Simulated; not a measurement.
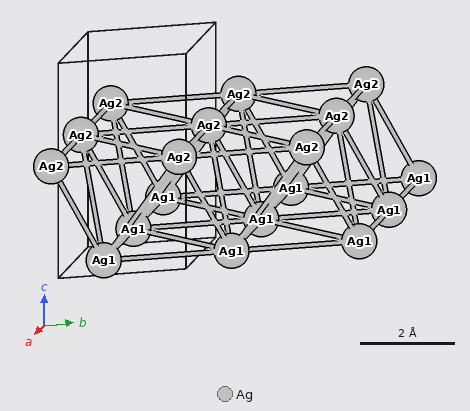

**Figure 1.** The structure (ball-and-stick view of the cell of the calculation, repeated 3 × 3 × 1, seen slightly off an axis; atoms are numbered from 1 in the order of the input). An atom can appear more than once, as a periodic image. Near neighbours in the periodic cell (some may lie outside the picture): Ag has 12 Ag at 2.87 to 2.90 Å.

## Ag: phonon calculation (part 1 of 2)

System: Ag (P6₃/mmc, 2 atoms in the cell).
Method: DFT, PBEsol, all-electron LAPW, scalar-relativistic; harmonic phonons by finite displacements, no spin polarisation.

The structure derives from an entry of the Crystallography Open Database. It belongs to a series of runs on one base structure; here: volume scaled by 1.015. Figures and captions count atoms from 1; the log counts them from 0 in places.

Input
```yaml
crystal:
  lattice:
    - [2.86732434153, 0.0, 0.0]
    - [-1.43366217076, 2.48317572066, 0.0]
    - [0.0, 0.0, 4.75312121357]
  atoms:
    - { symbol: Ag, position: [0.333333333333, 0.666666666667, 0.25] }
    - { symbol: Ag, position: [0.666666666667, 0.333333333333, 0.75] }
kpoints:
  mp_grid: { grid: [15, 15, 8] }
scf:
  occupations: { method: fermi_dirac, width: 0.1 }
hamiltonian:
  xc: pbesol
  pseudopotentials: { kind: all_electron, lapw: { basis_error: 0.001 } }
phonons:
  qmesh: [3, 3, 1]
  qpath:
    path:
      - [0.0, 0.0, 0.0]
      - [0.5, 0.0, 0.0]
      - [0.3333333333, 0.3333333333, 0.0]
      - [0.0, 0.0, 0.0]
      - [0.0, 0.0, 0.5]
      - [0.5, 0.0, 0.5]
      - [0.3333333333, 0.3333333333, 0.5]
      - [0.0, 0.0, 0.5]
      - [0.5, 0.0, 0.5]
    npoints: 6
  temperatures: { t_min: 0, t_max: 1000, t_step: 100 }
```

Command:
```bash
dft run input.yaml --threads 1 --pin off --max-ram 3072MiB --backend cpu --events-out ev --progress --plain --runs-dir out
```

What the program printed
```
LAPW: plane waves up to 8.297 Å⁻¹, error target 1.0e-3 eV per atom; small_component_spin mean_spin; Ag in spheres of 1.391 Å, 19 of its electrons in bands, Dirac shells [] (how accurate: hamiltonian.pseudopotentials.lapw.basis_error, Limitations)
Engine: dft, aarch64-unknown-linux-gnu
Pseudopotentials: kind: all_electron
Pseudopotential: Ag, LAPW, valence charge 19, lapw/all_electron/scalar/gaussian/Ag, Koelling and Harmon's equation, gaussian nucleus
Functional definition: PBEsol
  exchange = pbesol_x
  correlation = pbesol_c
Crystal: 6 atoms, lattice volume = 101.528 Å³
Basis set: ecut = 262.25608961677574 eV, 961 PW (Γ), exchange–correlation at level 2
Bands: 69, of which v1, the nominal top of the filled ones, is band 57 counted from 1 (56 counted from 0)
Symmetry: 24 space group operations
k-points: 120 of 600
Non-local potential: Ag, projectors of the file, none
Initial density: superposition of atomic densities (chi_scale 0.1, normalization cell)
Initial wavefunctions: plane waves of lowest kinetic energy (no species holds an atomic orbital)
Functional: x = pbesol(κ = 0.804, μ = 0.12345679012345678), c = pbesol(β = 0.046)
iter 1 solved again at ethr=4.01e-4 eV; its pass at ethr=1.00e-1 eV (dr2=4.57e-1 eV) is discarded
SCF iter   1: F=—  HF=-867529.797646 eV  |F-HF|=—  |Δ(HF+E_count)|=         —  Δρ=2.66e-2  dr2=4.59e-1  ethr=4.01e-4  ⟨swp⟩=2.4  Hψ=58227  notcnv=0
preconditioner: auto → Kerker (q_TF=auto, 2.781 Å⁻¹)  [metal: Δε(μ)=0.124 eV  Ē_g=10.564 eV  σ=0.100 eV  W_gap=0.30  n_scr=38 (ndim 8)  ℏωp=29.9 eV  f_vac=0.000  D(μ)=1.46/eV (n_scr^D=8)]
iter 2 solved again at ethr=1.69e-5 eV; its pass at ethr=4.01e-4 eV (dr2=1.93e-2 eV) is discarded
SCF iter   2: F=—  HF=-867528.396040 eV  |F-HF|=—  |Δ(HF+E_count)|=    1.40e0  Δρ=4.31e-3  dr2=1.93e-2  ethr=1.69e-5  ⟨swp⟩=2.0  Hψ=44901  notcnv=0
SCF iter   3: F=—  HF=-867528.076678 eV  |F-HF|=—  |Δ(HF+E_count)|=   3.19e-1  Δρ=7.40e-3  dr2=4.83e-2  ethr=1.69e-5  ⟨swp⟩=3.0  Hψ=27516  notcnv=0
SCF iter   4: F=—  HF=-867528.059252 eV  |F-HF|=—  |Δ(HF+E_count)|=   1.74e-2  Δρ=3.06e-3  dr2=1.04e-2  ethr=1.69e-5  ⟨swp⟩=2.0  Hψ=23513  notcnv=0
SCF iter   5: F=—  HF=-867528.060597 eV  |F-HF|=—  |Δ(HF+E_count)|=   1.34e-3  Δρ=6.18e-4  dr2=4.02e-4  ethr=9.16e-6  ⟨swp⟩=2.0  Hψ=23513  notcnv=0
SCF iter   6: F=—  HF=-867528.060600 eV  |F-HF|=—  |Δ(HF+E_count)|=   3.48e-6  Δρ=1.29e-4  dr2=1.09e-5  ethr=3.52e-7  ⟨swp⟩=2.0  Hψ=23513  notcnv=0
SCF iter   7: F=—  HF=-867528.060603 eV  |F-HF|=—  |Δ(HF+E_count)|=   2.98e-6  Δρ=2.25e-5  dr2=5.61e-7  ethr=9.59e-9  ⟨swp⟩=2.0  Hψ=23513  notcnv=0
SCF iter   8: F=—  HF=-867528.060603 eV  |F-HF|=—  |Δ(HF+E_count)|=   3.26e-7  Δρ=5.02e-6  dr2=2.90e-8  ethr=4.92e-10  ⟨swp⟩=2.0  Hψ=23519  notcnv=0
SCF iter   9: F=—  HF=-867528.060603 eV  |F-HF|=—  |Δ(HF+E_count)|=   1.57e-8  Δρ=1.00e-6  dr2=1.05e-9  ethr=2.54e-11  ⟨swp⟩=2.0  Hψ=23513  notcnv=0
SCF iter  10: F=-867528.060603 eV  HF=-867528.060603 eV  |F-HF|=2.33e-10  |Δ(HF+E_count)|=  1.16e-10  Δρ=3.11e-7  dr2=6.06e-11  ethr=3.29e-12 (applied; sched 1.00e-12)  ⟨swp⟩=2.0  Hψ=23513  notcnv=0
SCF 1 converged in 10 iterations: F = -867528.060603 eV  dr2 = 6.06e-11
Symmetry: 2 space group operations
k-points: 190 of 600 (time reversal used)
Initial density: handed on by an earlier stage of this run
Initial wavefunctions: plane waves of lowest kinetic energy (no species holds an atomic orbital; no wavefunctions were taken with the density)
iter 1 solved again at ethr=1.54e-8 eV; its pass at ethr=1.00e-1 eV (dr2=1.75e-5 eV) is discarded
SCF iter   1: F=—  HF=-867528.060491 eV  |F-HF|=—  |Δ(HF+E_count)|=         —  Δρ=9.29e-5  dr2=1.30e-5  ethr=1.54e-8  ⟨swp⟩=6.5  Hψ=122833  notcnv=1
preconditioner: auto → Kerker (q_TF=auto, 2.781 Å⁻¹)  [metal: Δε(μ)=0.187 eV  Ē_g=11.086 eV  σ=0.100 eV  W_gap=0.43  n_scr=38 (ndim 8)  ℏωp=29.9 eV  f_vac=0.000  D(μ)=1.37/eV (n_scr^D=4)]
SCF iter   2: F=—  HF=-867528.060490 eV  |F-HF|=—  |Δ(HF+E_count)|=   1.13e-6  Δρ=5.96e-5  dr2=5.47e-6  ethr=1.14e-8  ⟨swp⟩=2.0  Hψ=37183  notcnv=0
SCF iter   3: F=—  HF=-867528.060488 eV  |F-HF|=—  |Δ(HF+E_count)|=   1.42e-6  Δρ=2.11e-5  dr2=7.48e-7  ethr=4.80e-9  ⟨swp⟩=2.0  Hψ=37183  notcnv=0
iter 4 solved again at ethr=1.33e-11 eV; its pass at ethr=6.56e-10 eV (dr2=1.52e-8 eV) is discarded
SCF iter   4: F=—  HF=-867528.060488 eV  |F-HF|=—  |Δ(HF+E_count)|=   1.44e-7  Δρ=3.15e-6  dr2=1.52e-8  ethr=1.33e-11  ⟨swp⟩=2.0  Hψ=63944  notcnv=0
SCF iter   5: F=—  HF=-867528.060488 eV  |F-HF|=—  |Δ(HF+E_count)|=   1.77e-8  Δρ=2.15e-6  dr2=1.29e-8  ethr=1.33e-11  ⟨swp⟩=3.0  Hψ=40359  notcnv=0
SCF iter   6: F=—  HF=-867528.060488 eV  |F-HF|=—  |Δ(HF+E_count)|=   1.49e-8  Δρ=9.11e-7  dr2=9.79e-10  ethr=1.14e-11  ⟨swp⟩=2.0  Hψ=37183  notcnv=0
SCF iter   7: F=-867528.060488 eV  HF=-867528.060488 eV  |F-HF|=4.66e-10  |Δ(HF+E_count)|=  6.98e-10  Δρ=2.96e-7  dr2=9.91e-11  ethr=3.29e-12 (applied; sched 1.00e-12)  ⟨swp⟩=2.0  Hψ=37183  notcnv=0
SCF 2 converged in 7 iterations: F = -867528.060488 eV  dr2 = 9.91e-11
k-points: 168 of 600 (time reversal used)
iter 1 solved again at ethr=5.69e-7 eV; its pass at ethr=1.00e-1 eV (dr2=6.48e-4 eV) is discarded
SCF iter   1: F=—  HF=-867528.060481 eV  |F-HF|=—  |Δ(HF+E_count)|=         —  Δρ=3.27e-4  dr2=6.44e-4  ethr=5.69e-7  ⟨swp⟩=4.7  Hψ=98618  notcnv=0
preconditioner: auto → Kerker (q_TF=auto, 2.781 Å⁻¹)  [metal: Δε(μ)=0.188 eV  Ē_g=11.085 eV  σ=0.100 eV  W_gap=0.44  n_scr=38 (ndim 8)  ℏωp=29.9 eV  f_vac=0.000  D(μ)=1.37/eV (n_scr^D=4)]
SCF iter   2: F=—  HF=-867528.060398 eV  |F-HF|=—  |Δ(HF+E_count)|=   8.32e-5  Δρ=2.14e-4  dr2=3.07e-4  ethr=5.65e-7  ⟨swp⟩=2.0  Hψ=32925  notcnv=0
SCF iter   3: F=—  HF=-867528.060347 eV  |F-HF|=—  |Δ(HF+E_count)|=   5.12e-5  Δρ=9.59e-5  dr2=8.01e-5  ethr=2.69e-7  ⟨swp⟩=2.0  Hψ=32925  notcnv=0
iter 4 solved again at ethr=2.75e-9 eV; its pass at ethr=7.02e-8 eV (dr2=3.14e-6 eV) is discarded
SCF iter   4: F=—  HF=-867528.060344 eV  |F-HF|=—  |Δ(HF+E_count)|=   2.54e-6  Δρ=4.24e-5  dr2=3.15e-6  ethr=2.75e-9  ⟨swp⟩=2.0  Hψ=56599  notcnv=0
SCF iter   5: F=—  HF=-867528.060333 eV  |F-HF|=—  |Δ(HF+E_count)|=   1.12e-5  Δρ=2.04e-5  dr2=1.60e-6  ethr=2.75e-9  ⟨swp⟩=3.0  Hψ=33570  notcnv=0
SCF iter   6: F=—  HF=-867528.060333 eV  |F-HF|=—  |Δ(HF+E_count)|=   2.42e-7  Δρ=9.56e-6  dr2=5.22e-7  ethr=1.40e-9  ⟨swp⟩=2.0  Hψ=32926  notcnv=0
SCF iter   7: F=—  HF=-867528.060333 eV  |F-HF|=—  |Δ(HF+E_count)|=   1.05e-9  Δρ=5.13e-6  dr2=8.95e-8  ethr=4.58e-10  ⟨swp⟩=2.0  Hψ=32927  notcnv=0
SCF iter   8: F=—  HF=-867528.060333 eV  |F-HF|=—  |Δ(HF+E_count)|=   9.85e-8  Δρ=1.95e-6  dr2=1.56e-8  ethr=7.85e-11  ⟨swp⟩=2.0  Hψ=32926  notcnv=0
SCF iter   9: F=—  HF=-867528.060333 eV  |F-HF|=—  |Δ(HF+E_count)|=  8.15e-10  Δρ=8.72e-7  dr2=1.29e-9  ethr=1.36e-11  ⟨swp⟩=2.0  Hψ=32926  notcnv=0
SCF iter  10: F=-867528.060333 eV  HF=-867528.060333 eV  |F-HF|=5.82e-10  |Δ(HF+E_count)|=   3.26e-9  Δρ=7.24e-7  dr2=9.58e-10  ethr=3.29e-12 (applied; sched 1.13e-12)  ⟨swp⟩=2.0  Hψ=32926  notcnv=0
SCF 3 converged in 10 iterations: F = -867528.060333 eV  dr2 = 9.58e-10
iter 1 solved again at ethr=5.68e-7 eV; its pass at ethr=1.00e-1 eV (dr2=6.47e-4 eV) is discarded
SCF iter   1: F=—  HF=-867528.060481 eV  |F-HF|=—  |Δ(HF+E_count)|=         —  Δρ=3.27e-4  dr2=6.44e-4  ethr=5.68e-7  ⟨swp⟩=4.7  Hψ=98665  notcnv=0
SCF iter   2: F=—  HF=-867528.060398 eV  |F-HF|=—  |Δ(HF+E_count)|=   8.31e-5  Δρ=2.13e-4  dr2=3.06e-4  ethr=5.65e-7  ⟨swp⟩=2.0  Hψ=32928  notcnv=0
SCF iter   3: F=—  HF=-867528.060347 eV  |F-HF|=—  |Δ(HF+E_count)|=   5.12e-5  Δρ=9.58e-5  dr2=8.00e-5  ethr=2.69e-7  ⟨swp⟩=2.0  Hψ=32928  notcnv=0
iter 4 solved again at ethr=2.66e-9 eV; its pass at ethr=7.02e-8 eV (dr2=3.04e-6 eV) is discarded
SCF iter   4: F=—  HF=-867528.060344 eV  |F-HF|=—  |Δ(HF+E_count)|=   2.53e-6  Δρ=4.24e-5  dr2=3.04e-6  ethr=2.66e-9  ⟨swp⟩=2.0  Hψ=56603  notcnv=0
SCF iter   5: F=—  HF=-867528.060333 eV  |F-HF|=—  |Δ(HF+E_count)|=   1.12e-5  Δρ=2.04e-5  dr2=1.60e-6  ethr=2.66e-9  ⟨swp⟩=3.0  Hψ=33757  notcnv=0
SCF iter   6: F=—  HF=-867528.060333 eV  |F-HF|=—  |Δ(HF+E_count)|=   2.42e-7  Δρ=9.57e-6  dr2=5.27e-7  ethr=1.40e-9  ⟨swp⟩=2.0  Hψ=32930  notcnv=0
SCF iter   7: F=—  HF=-867528.060333 eV  |F-HF|=—  |Δ(HF+E_count)|=  2.33e-10  Δρ=5.17e-6  dr2=8.99e-8  ethr=4.62e-10  ⟨swp⟩=2.0  Hψ=32930  notcnv=0
SCF iter   8: F=—  HF=-867528.060333 eV  |F-HF|=—  |Δ(HF+E_count)|=   9.90e-8  Δρ=1.96e-6  dr2=1.58e-8  ethr=7.89e-11  ⟨swp⟩=2.0  Hψ=32930  notcnv=0
SCF iter   9: F=—  HF=-867528.060333 eV  |F-HF|=—  |Δ(HF+E_count)|=  9.31e-10  Δρ=8.74e-7  dr2=1.32e-9  ethr=1.38e-11  ⟨swp⟩=2.0  Hψ=32930  notcnv=0
SCF iter  10: F=-867528.060333 eV  HF=-867528.060333 eV  |F-HF|=6.98e-10  |Δ(HF+E_count)|=   3.73e-9  Δρ=7.20e-7  dr2=9.51e-10  ethr=3.29e-12 (applied; sched 1.16e-12)  ⟨swp⟩=2.0  Hψ=32930  notcnv=0
SCF 4 converged in 10 iterations: F = -867528.060333 eV  dr2 = 9.51e-10
Basis set: ecut = 262.25608961677574 eV, 985 PW (Γ), FFT grids on a1, 2a1+a2, a3, exchange–correlation at level 2
Symmetry: 72 space group operations
k-points: 60 of 600
iter 1 solved again at ethr=4.01e-4 eV; its pass at ethr=1.00e-1 eV (dr2=4.57e-1 eV) is discarded
SCF iter   1: F=—  HF=-867529.797689 eV  |F-HF|=—  |Δ(HF+E_count)|=         —  Δρ=2.66e-2  dr2=4.59e-1  ethr=4.01e-4  ⟨swp⟩=2.3  Hψ=29041  notcnv=0
preconditioner: auto → Kerker (q_TF=auto, 2.781 Å⁻¹)  [metal: Δε(μ)=0.124 eV  Ē_g=10.486 eV  σ=0.100 eV  W_gap=0.30  n_scr=28 (ndim 8)  ℏωp=29.9 eV  f_vac=0.000  D(μ)=1.46/eV (n_scr^D=8)]
iter 2 solved again at ethr=1.69e-5 eV; its pass at ethr=4.01e-4 eV (dr2=1.93e-2 eV) is discarded
SCF iter   2: F=—  HF=-867528.396125 eV  |F-HF|=—  |Δ(HF+E_count)|=    1.40e0  Δρ=4.31e-3  dr2=1.93e-2  ethr=1.69e-5  ⟨swp⟩=2.0  Hψ=22388  notcnv=0
SCF iter   3: F=—  HF=-867528.076678 eV  |F-HF|=—  |Δ(HF+E_count)|=   3.19e-1  Δρ=7.40e-3  dr2=4.83e-2  ethr=1.69e-5  ⟨swp⟩=3.0  Hψ=13697  notcnv=0
SCF iter   4: F=—  HF=-867528.059253 eV  |F-HF|=—  |Δ(HF+E_count)|=   1.74e-2  Δρ=3.06e-3  dr2=1.04e-2  ethr=1.69e-5  ⟨swp⟩=2.0  Hψ=11688  notcnv=0
SCF iter   5: F=—  HF=-867528.060598 eV  |F-HF|=—  |Δ(HF+E_count)|=   1.34e-3  Δρ=6.18e-4  dr2=4.01e-4  ethr=9.16e-6  ⟨swp⟩=2.0  Hψ=11688  notcnv=0
SCF iter   6: F=—  HF=-867528.060601 eV  |F-HF|=—  |Δ(HF+E_count)|=   3.06e-6  Δρ=1.29e-4  dr2=1.09e-5  ethr=3.52e-7  ⟨swp⟩=2.0  Hψ=11688  notcnv=0
SCF iter   7: F=—  HF=-867528.060603 eV  |F-HF|=—  |Δ(HF+E_count)|=   2.27e-6  Δρ=2.25e-5  dr2=5.62e-7  ethr=9.59e-9  ⟨swp⟩=2.0  Hψ=11688  notcnv=0
SCF iter   8: F=—  HF=-867528.060603 eV  |F-HF|=—  |Δ(HF+E_count)|=   3.28e-7  Δρ=5.03e-6  dr2=2.91e-8  ethr=4.93e-10  ⟨swp⟩=2.0  Hψ=11690  notcnv=0
SCF iter   9: F=-867528.060603 eV  HF=-867528.060603 eV  |F-HF|=6.98e-10  |Δ(HF+E_count)|=   1.65e-8  Δρ=9.51e-7  dr2=9.38e-10  ethr=2.55e-11  ⟨swp⟩=2.0  Hψ=11688  notcnv=0
SCF 5 converged in 9 iterations: F = -867528.060603 eV  dr2 = 9.38e-10
iter 1 solved again at ethr=2.33e-7 eV; its pass at ethr=1.00e-1 eV (dr2=2.65e-4 eV) is discarded
```

Cost: the PBEsol phonon run behind this took 52 min (wall time) on one thread of Arm Neoverse V2, with a peak memory of 2.7 GiB. The host was shared, and the program was a development build.
